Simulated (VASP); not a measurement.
# Ho: phonons from a supercell, part 3 of 4

Wanted: whether Ho is dynamically stable, and its vibrational spectrum. The start is a cell from a database of measured crystal structures.

VASP 6.6.1; LDA, 4f electrons in the core; plane waves and PAW (Ho_3).

Still holding for the runs below: The data set Ho_3 holds the 4f electrons frozen in the core, so no f bands or f moments appear.

So far. Step 3 (Relax the host again, on a new basis): The start already met the threshold, so nothing moved. Step 4 (Tight relaxation): The run ended after 4 ionic steps, 0.000 eV below its first step, once forces and stress met EDIFFG = -0.002.

## (5) Force constants in the supercell

System of this step: Ho. The structure is hexagonal, space group P6_3/mmc (No. 194). The conventional cell has a = 3.463 Å, b = 3.463 Å, c = 5.408 Å, α = 90.00°, β = 90.00°, γ = 120.00°. Ho has 12 Ho at 3.36 to 3.46 Å nearest.

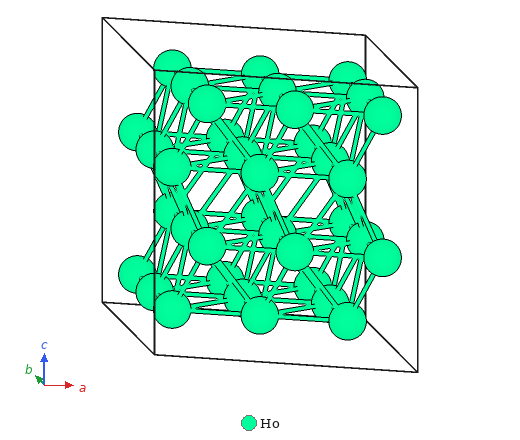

The cell of this step (holmium green).

Each independent atom is moved by 0.015 Å both ways; the forces give the force constants out to half the supercell.

INCAR reads:

```
SYSTEM = Ho
PREC = Accurate
ENCUT = 350
EDIFF = 1E-07
NELM = 120
ISMEAR = 1
SIGMA = 0.2
LREAL = Auto
ALGO = Fast
GGA = CA
NBANDS = 188
LASPH = .TRUE.
LWAVE = .FALSE.
LCHARG = .FALSE.
KPAR = 4
IBRION = 6
NSW = 1
NFREE = 2
POTIM = 0.015
ISIF = 0
ADDGRID = .TRUE.
```

POSCAR reads:

```
Ho
1.0
   10.3896211827      0.0000000000      0.0000000000
   -5.1948105912      8.9976758796      0.0000000000
    0.0000000000      0.0000000000     10.8162110352
Ho
36
Direct
    0.2222222222      0.1111111111      0.3750000000
    0.2222222222      0.1111111111      0.8750000000
    0.2222222222      0.4444444444      0.3750000000
    0.2222222222      0.4444444444      0.8750000000
    0.2222222222      0.7777777778      0.3750000000
    0.2222222222      0.7777777778      0.8750000000
    0.5555555556      0.1111111111      0.3750000000
    0.5555555556      0.1111111111      0.8750000000
    0.5555555556      0.4444444444      0.3750000000
    0.5555555556      0.4444444444      0.8750000000
    0.5555555556      0.7777777778      0.3750000000
    0.5555555556      0.7777777778      0.8750000000
    0.8888888889      0.1111111111      0.3750000000
    0.8888888889      0.1111111111      0.8750000000
    0.8888888889      0.4444444444      0.3750000000
    0.8888888889      0.4444444444      0.8750000000
    0.8888888889      0.7777777778      0.3750000000
    0.8888888889      0.7777777778      0.8750000000
    0.1111111111      0.2222222222      0.1250000000
    0.1111111111      0.2222222222      0.6250000000
    0.1111111111      0.5555555556      0.1250000000
    0.1111111111      0.5555555556      0.6250000000
    0.1111111111      0.8888888889      0.1250000000
    0.1111111111      0.8888888889      0.6250000000
    0.4444444444      0.2222222222      0.1250000000
    0.4444444444      0.2222222222      0.6250000000
    0.4444444444      0.5555555556      0.1250000000
    0.4444444444      0.5555555556      0.6250000000
    0.4444444444      0.8888888889      0.1250000000
    0.4444444444      0.8888888889      0.6250000000
    0.7777777778      0.2222222222      0.1250000000
    0.7777777778      0.2222222222      0.6250000000
    0.7777777778      0.5555555556      0.1250000000
    0.7777777778      0.5555555556      0.6250000000
    0.7777777778      0.8888888889      0.1250000000
    0.7777777778      0.8888888889      0.6250000000
```

KPOINTS reads:

```
Automatic mesh
0
Gamma
4 4 3
0 0 0
```

The projector-augmented-wave data sets are Ho_3 (PBE family, release 64).

On the command line:

```
> mpirun -np 4 vasp_std
```

The log of the run:

```text
[banner, memory and clock lines left out]
running    4 mpi-ranks, on    1 nodes
 distrk:  each k-point on    1 cores,    4 groups
 distr:  one band on    1 cores,    1 groups

 POSCAR found type information on POSCAR Ho
 POSCAR found :  1 types and      36 ions
 [... a notice as in an earlier step ...]

 LDA part: xc-table for (Slater(with rela. corr.)+CA(PZ))
 , standard interpolation
 POSCAR, INCAR and KPOINTS ok, starting setup
 FFT: planning ... GRIDC
 FFT: planning ... GRID_SOFT
 FFT: planning ... GRID
 WAVECAR not read
 entering main loop
       N       E                     dE             d eps       ncg     rms          rms(c)
DAV:   1     0.245946641308E+04    0.24595E+04   -0.11294E+05  3968   0.127E+03
DAV:   2     0.778251838446E+02   -0.23816E+04   -0.23398E+04  4456   0.807E+02
DAV:   3    -0.138647099550E+03   -0.21647E+03   -0.20021E+03  4944   0.164E+02
DAV:   4    -0.178192857939E+03   -0.39546E+02   -0.36306E+02  5168   0.466E+01
DAV:   5    -0.184479793357E+03   -0.62869E+01   -0.56327E+01  5152   0.117E+01    0.103E+02
RMM:   6    -0.185140495695E+03   -0.66070E+00   -0.66875E+00  4351   0.579E+00    0.622E+01
RMM:   7    -0.185604688520E+03   -0.46419E+00   -0.40436E+00  4526   0.424E+00    0.174E+00
RMM:   8    -0.185810017403E+03   -0.20533E+00   -0.20533E+00  4325   0.136E+00    0.120E+00
RMM:   9    -0.185902525746E+03   -0.92508E-01   -0.10471E+00  4888   0.851E-01    0.215E-01
RMM:  10    -0.185983657385E+03   -0.81132E-01   -0.79270E-01  4762   0.482E-01    0.122E-01
RMM:  11    -0.186042843914E+03   -0.59187E-01   -0.57859E-01  4835   0.360E-01    0.165E-01
RMM:  12    -0.186090837092E+03   -0.47993E-01   -0.46784E-01  4889   0.296E-01    0.416E-01
RMM:  13    -0.186126585243E+03   -0.35748E-01   -0.35140E-01  4857   0.273E-01    0.513E-02
RMM:  14    -0.186156062287E+03   -0.29477E-01   -0.28897E-01  4917   0.220E-01    0.231E-02
RMM:  15    -0.186178332082E+03   -0.22270E-01   -0.21846E-01  4680   0.183E-01    0.449E-02
RMM:  16    -0.186196900553E+03   -0.18568E-01   -0.18159E-01  4641   0.161E-01    0.160E-01
RMM:  17    -0.186211129529E+03   -0.14229E-01   -0.13922E-01  3686   0.139E-01    0.134E-01
RMM:  18    -0.186222998895E+03   -0.11869E-01   -0.11663E-01  3660   0.122E-01    0.508E-02
RMM:  19    -0.186232172319E+03   -0.91734E-02   -0.89725E-02  3671   0.107E-01    0.434E-02
RMM:  20    -0.186239928325E+03   -0.77560E-02   -0.75941E-02  3496   0.942E-02    0.767E-02
RMM:  21    -0.186245914351E+03   -0.59860E-02   -0.58734E-02  3216   0.831E-02    0.766E-02
WARNING in EDDRMM: call to ZHEGV failed, returncode =   6  3    110
RMM:  22    -0.186250941276E+03   -0.50269E-02   -0.49801E-02  3189   0.725E-02    0.538E-02
RMM:  23    -0.186254802611E+03   -0.38613E-02   -0.38341E-02  3184   0.635E-02    0.404E-02
RMM:  24    -0.186258162169E+03   -0.33596E-02   -0.32981E-02  3175   0.563E-02    0.236E-02
RMM:  25    -0.186260756304E+03   -0.25941E-02   -0.25514E-02  3143   0.500E-02    0.149E-02
RMM:  26    -0.186262992777E+03   -0.22365E-02   -0.21980E-02  3524   0.460E-02    0.123E-02
RMM:  27    -0.186264716885E+03   -0.17241E-02   -0.16978E-02  3561   0.418E-02    0.361E-03
RMM:  28    -0.186266210238E+03   -0.14934E-02   -0.14692E-02  3300   0.370E-02    0.117E-02
RMM:  29    -0.186267358981E+03   -0.11487E-02   -0.11323E-02  3043   0.333E-02    0.188E-02
RMM:  30    -0.186268357177E+03   -0.99820E-03   -0.98336E-03  2921   0.293E-02    0.205E-02
RMM:  31    -0.186269123063E+03   -0.76589E-03   -0.75573E-03  2874   0.258E-02    0.243E-02
RMM:  32    -0.186269790393E+03   -0.66733E-03   -0.65828E-03  2836   0.229E-02    0.261E-02
RMM:  33    -0.186270300627E+03   -0.51023E-03   -0.50408E-03  2779   0.203E-02    0.235E-02
RMM:  34    -0.186270746177E+03   -0.44555E-03   -0.44011E-03  2733   0.180E-02    0.222E-02
RMM:  35    -0.186271085382E+03   -0.33921E-03   -0.33546E-03  2711   0.161E-02    0.224E-02
RMM:  36    -0.186271382175E+03   -0.29679E-03   -0.29341E-03  2686   0.144E-02    0.271E-02
RMM:  37    -0.186271606659E+03   -0.22448E-03   -0.22219E-03  2584   0.128E-02    0.306E-02
RMM:  38    -0.186271803329E+03   -0.19667E-03   -0.19468E-03  2564   0.115E-02    0.327E-02
RMM:  39    -0.186271950615E+03   -0.14729E-03   -0.14600E-03  2490   0.102E-02    0.333E-02
RMM:  40    -0.186272079899E+03   -0.12928E-03   -0.12815E-03  2421   0.916E-03    0.335E-02
RMM:  41    -0.186272110148E+03   -0.30249E-04   -0.64762E-04  2293   0.821E-03    0.331E-02
RMM:  42    -0.186272191981E+03   -0.81834E-04   -0.80355E-04  2235   0.743E-03    0.343E-02
RMM:  43    -0.186272251284E+03   -0.59303E-04   -0.58954E-04  2050   0.659E-03    0.349E-02
RMM:  44    -0.186272302792E+03   -0.51508E-04   -0.51250E-04  1937   0.599E-03    0.351E-02
RMM:  45    -0.186272339579E+03   -0.36787E-04   -0.36692E-04  1976   0.537E-03    0.340E-02
WARNING in EDDRMM: call to ZHEGV failed, returncode =   8  4    146
RMM:  46    -0.186272282774E+03    0.56805E-04   -0.61380E-05  2351   0.490E-03    0.332E-02
RMM:  47    -0.186272289286E+03   -0.65113E-05   -0.16067E-04  2233   0.446E-03    0.333E-02
WARNING in EDDRMM: call to ZHEGV failed, returncode =   8  4    147
RMM:  48    -0.186272298411E+03   -0.91258E-05   -0.10004E-04  1548   0.392E-03    0.351E-02
RMM:  49    -0.186272307233E+03   -0.88215E-05   -0.90298E-05  1453   0.348E-03    0.352E-02
RMM:  50    -0.186272314358E+03   -0.71250E-05   -0.71487E-05  1427   0.315E-03    0.358E-02
RMM:  51    -0.186272318666E+03   -0.43087E-05   -0.44058E-05  1630   0.290E-03    0.335E-02
RMM:  52    -0.186272322037E+03   -0.33702E-05   -0.34754E-05  2322   0.274E-03    0.303E-02
WARNING in EDDRMM: call to ZHEGV failed, returncode =   8  4    147
RMM:  53    -0.186272323589E+03   -0.15525E-05   -0.15991E-05  2309   0.266E-03    0.288E-02
RMM:  54    -0.186272324808E+03   -0.12185E-05   -0.12591E-05  2055   0.227E-03    0.281E-02
RMM:  55    -0.186272324803E+03    0.45002E-08   -0.10208E-07  2031   0.214E-03
   1 F= -.18627232E+03 E0= -.18625035E+03  d E =-.659129E-01
 Found     2 degrees of freedom:
 Finite differences POTIM= 0.01500 DOF=   2
 bond charge predicted
       N       E                     dE             d eps       ncg     rms          rms(c)
DAV:   1    -0.186268527855E+03    0.37970E-02   -0.50233E-01 11280   0.399E+00    0.245E-01
RMM:   2    -0.186271261368E+03   -0.27335E-02   -0.30164E-02 11796   0.649E-01    0.858E-02
RMM:   3    -0.186271742331E+03   -0.48096E-03   -0.41628E-03 12359   0.178E-01    0.505E-02
RMM:   4    -0.186271798208E+03   -0.55877E-04   -0.73039E-04 12389   0.715E-02    0.407E-02
RMM:   5    -0.186271812077E+03   -0.13870E-04   -0.26936E-04 10746   0.391E-02    0.282E-02
RMM:   6    -0.186271823874E+03   -0.11796E-04   -0.16467E-04 11872   0.266E-02    0.918E-03
RMM:   7    -0.186271832715E+03   -0.88412E-05   -0.89412E-05 12054   0.121E-02    0.503E-03
RMM:   8    -0.186271837609E+03   -0.48943E-05   -0.51761E-05  9565   0.801E-03    0.411E-03
RMM:   9    -0.186271840820E+03   -0.32106E-05   -0.33720E-05  8612   0.608E-03    0.425E-03
 num prob  num prob RMM:  10    -0.186271843036E+03   -0.22163E-05   -0.22244E-05  8388   0.491E-03    0.544E-03
WARNING in EDDRMM: call to ZHEGV failed, returncode =   8  4    149
WARNING in EDDRMM: call to ZHEGV failed, returncode =   8  4    150
WARNING in EDDRMM: call to ZHEGV failed, returncode =   8  4    133
 num prob RMM:  11    -0.186271844543E+03   -0.15065E-05   -0.15087E-05  8018   0.426E-03    0.760E-03
 num prob  num prob RMM:  12    -0.186271845607E+03   -0.10645E-05   -0.10404E-05  7825   0.310E-03    0.105E-02
WARNING in EDDRMM: call to ZHEGV failed, returncode =   8  4    130
 num prob RMM:  13    -0.186271846594E+03   -0.98725E-06   -0.76088E-06  7945   0.469E-03    0.202E-02
 num prob  num prob RMM:  14    -0.186271847143E+03   -0.54822E-06   -0.52996E-06  7322   0.317E-03    0.223E-02
RMM:  15    -0.186271847543E+03   -0.40014E-06   -0.37823E-06  6904   0.196E-03    0.237E-02
 num prob  num prob  num prob RMM:  16    -0.186271847837E+03   -0.29431E-06   -0.25700E-06  6539   0.228E-03    0.252E-02
RMM:  17    -0.186271848000E+03   -0.16310E-06   -0.18438E-06  6174   0.144E-03    0.251E-02
WARNING in EDDRMM: call to ZHEGV failed, returncode =   8  4    152
 num prob WARNING in EDDRMM: call to ZHEGV failed, returncode =   8  4    147
WARNING in EDDRMM: call to ZHEGV failed, returncode =   8  4    149
 num prob RMM:  18    -0.186271848213E+03   -0.21303E-06   -0.11950E-06  5842   0.138E-03    0.270E-02
 num prob RMM:  19    -0.186271848317E+03   -0.10385E-06   -0.80184E-07  5783   0.134E-03    0.277E-02
 num prob RMM:  20    -0.186271848389E+03   -0.72429E-07   -0.53184E-07  5579   0.111E-03
   2 F= -.18627185E+03 E0= -.18625005E+03  d E =-.653903E-01
[...]
WARNING in EDDRMM: call to ZHEGV failed, returncode =   6  3    110
[...]
num prob  num prob WARNING in EDDRMM: call to ZHEGV failed, returncode =   8  4    113
[...]
WARNING in EDDRMM: call to ZHEGV failed, returncode =   8  4    132
[...]
WARNING in EDDRMM: call to ZHEGV failed, returncode =   8  4    134
[...]
WARNING in EDDRMM: call to ZHEGV failed, returncode =   8  4    141
WARNING in EDDRMM: call to ZHEGV failed, returncode =   8  4    143
[...]
WARNING in EDDRMM: call to ZHEGV failed, returncode =   8  4    146
[...]
num prob  num prob WARNING in EDDRMM: call to ZHEGV failed, returncode =   8  4    109
WARNING in EDDRMM: call to ZHEGV failed, returncode =   8  4    141
[...]
WARNING in EDDRMM: call to ZHEGV failed, returncode =   8  4    154
 num prob WARNING in EDDRMM: call to ZHEGV failed, returncode =   8  4    148
[... from here on, the cycles between the ionic steps are left out ...]
   3 F= -.18627185E+03 E0= -.18625006E+03  d E =-.653811E-01
[...]
WARNING in EDDRMM: call to ZHEGV failed, returncode =   6  3    110
[...]
num prob  num prob  num prob WARNING in EDDRMM: call to ZHEGV failed, returncode =   8  4    130
WARNING in EDDRMM: call to ZHEGV failed, returncode =   8  4    134
[...]
WARNING in EDDRMM: call to ZHEGV failed, returncode =   8  4    157
WARNING in EDDRMM: call to ZHEGV failed, returncode =   8  4    161
[...]
num prob  num prob WARNING in EDDRMM: call to ZHEGV failed, returncode =   8  4    162
   4 F= -.18627184E+03 E0= -.18625005E+03  d E =-.653662E-01
 Finite differences progress:
  Degree of freedom:   2/  2
  Displacement:        1/  2
  Total:               3/  4
 bond charge predicted
       N       E                     dE             d eps       ncg     rms          rms(c)
DAV:   1    -0.186260321280E+03    0.11520E-01   -0.18643E+00  5000   0.747E+00    0.565E-01
RMM:   2    -0.186269991761E+03   -0.96705E-02   -0.10947E-01  5320   0.115E+00    0.323E-01
RMM:   3    -0.186271552990E+03   -0.15612E-02   -0.15213E-02  5538   0.340E-01    0.202E-01
RMM:   4    -0.186271638995E+03   -0.86005E-04   -0.26162E-03  5563   0.134E-01    0.711E-02
RMM:   5    -0.186271710780E+03   -0.71785E-04   -0.10790E-03  5165   0.627E-02    0.657E-02
RMM:   6    -0.186271738963E+03   -0.28183E-04   -0.50132E-04  4957   0.489E-02    0.287E-02
RMM:   7    -0.186271772915E+03   -0.33953E-04   -0.37190E-04  5223   0.348E-02    0.105E-02
RMM:   8    -0.186271788813E+03   -0.15898E-04   -0.17934E-04  4999   0.205E-02    0.788E-03
RMM:   9    -0.186271801392E+03   -0.12579E-04   -0.12812E-04  4654   0.986E-03    0.101E-02
 num prob RMM:  10    -0.186271808610E+03   -0.72175E-05   -0.71602E-05  4022   0.791E-03    0.144E-02
RMM:  11    -0.186271813750E+03   -0.51404E-05   -0.54590E-05  3673   0.597E-03    0.128E-02
RMM:  12    -0.186271816514E+03   -0.27635E-05   -0.32227E-05  4036   0.549E-03    0.793E-03
 num prob RMM:  13    -0.186271818985E+03   -0.24713E-05   -0.25408E-05  3670   0.443E-03    0.679E-03
 num prob  num prob RMM:  14    -0.186271820483E+03   -0.14983E-05   -0.15216E-05  3525   0.404E-03    0.673E-03
 num prob RMM:  15    -0.186271821729E+03   -0.12458E-05   -0.12393E-05  3401   0.289E-03    0.836E-03
 num prob  num prob RMM:  16    -0.186271822413E+03   -0.68357E-06   -0.74848E-06  3182   0.314E-03    0.526E-03
 num prob RMM:  17    -0.186271822991E+03   -0.57785E-06   -0.61404E-06  2991   0.192E-03    0.202E-03
 num prob RMM:  18    -0.186271823388E+03   -0.39711E-06   -0.40012E-06  2874   0.208E-03    0.235E-03
 num prob WARNING in EDDRMM: call to ZHEGV failed, returncode =   8  4    154
WARNING in EDDRMM: call to ZHEGV failed, returncode =   8  4    160
RMM:  19    -0.186271823711E+03   -0.32307E-06   -0.32898E-06  2745   0.145E-03    0.264E-03
 num prob RMM:  20    -0.186271823910E+03   -0.19882E-06   -0.20161E-06  2663   0.138E-03    0.273E-03
 num prob RMM:  21    -0.186271824073E+03   -0.16355E-06   -0.16738E-06  2521   0.110E-03    0.279E-03
 num prob RMM:  22    -0.186271824183E+03   -0.11023E-06   -0.10995E-06  2490   0.102E-03    0.303E-03
 num prob WARNING in EDDRMM: call to ZHEGV failed, returncode =   8  4    152
RMM:  23    -0.186271824273E+03   -0.89549E-07   -0.91513E-07  2085   0.865E-04
   5 F= -.18627182E+03 E0= -.18625004E+03  d E =-.653658E-01
 Finite differences progress:
  Degree of freedom:   2/  2
  Displacement:        2/  2
  Total:               4/  4
```

It took 67 min on 4 MPI ranks of AMD EPYC 9R45, shared host; peak memory 9.9 GiB.

[end of part 3 of 4]

[Lines on the potential files, build, host, timing and source positions are cut from VASP's logs without a mark.]

[Logs are printed without paths, hosts, clocks, repeated set-up lines and the standing remarks that a program may print on its own settings, such as how far it seeks lower states.]

[Hosts, paths, dates, database ids (printed as entryN), source tags and the programs' standing remarks are cut or masked in the printed files.]

[Runs that stopped without an error message from VASP are left out.]
